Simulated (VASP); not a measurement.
# The band structure of LiNbO₃, by element

LiNbO₃ in the trigonal space group R3c, with a = 5.064 Å and c = 13.675 Å. Computed with LDA and spin–orbit coupling in VASP (5 × 5 × 5 k-points). The size of the dots shows how much of each state lies on each element, as shares of the weight projected on atoms.

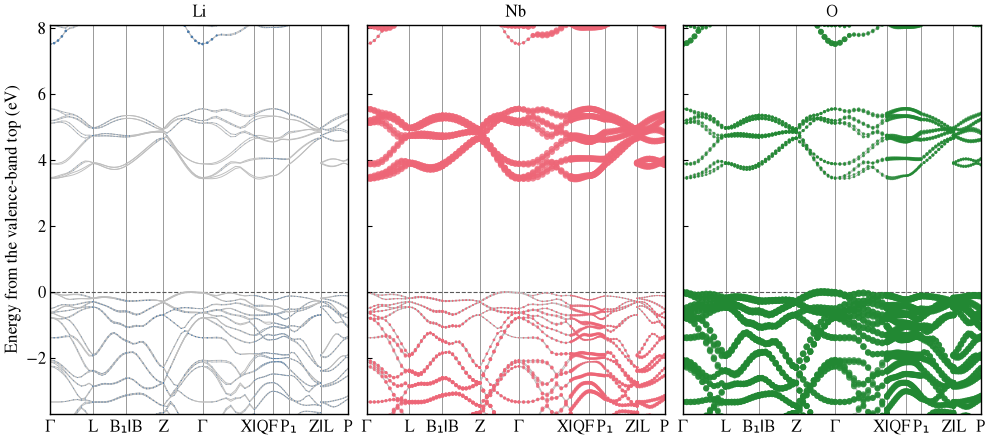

At the valence-band top, between Γ and Z (about 36 % of the way from Γ), 98 % of the weight lies on O and 2 % on Nb. At the conduction-band bottom, between Q and F (about 27 % of the way from Q), 89 % of the weight lies on Nb and 11 % on O. Along this path the valence-band top lies between Γ and Z (about 36 % of the way from Γ) and the conduction-band bottom between Q and F (about 27 % of the way from Q). That makes an indirect gap of 3.41 eV. Vertical transitions start at 3.45 eV, at Γ. Another minimum, between Γ and X (about 18 % of the way from Γ), lies only 10 meV higher. LDA as a rule gives too small a gap, so the measured one is probably larger.

The run (VASP, SCF and bands, LDA, spin-orbit, LiNbO3, 10 atoms, k-mesh 5×5×5, cutoff 650 eV) took 18 min on 8 MPI ranks of Intel Xeon Platinum 8259CL at 2.50GHz (Skylake/Cascade Lake), shared host.
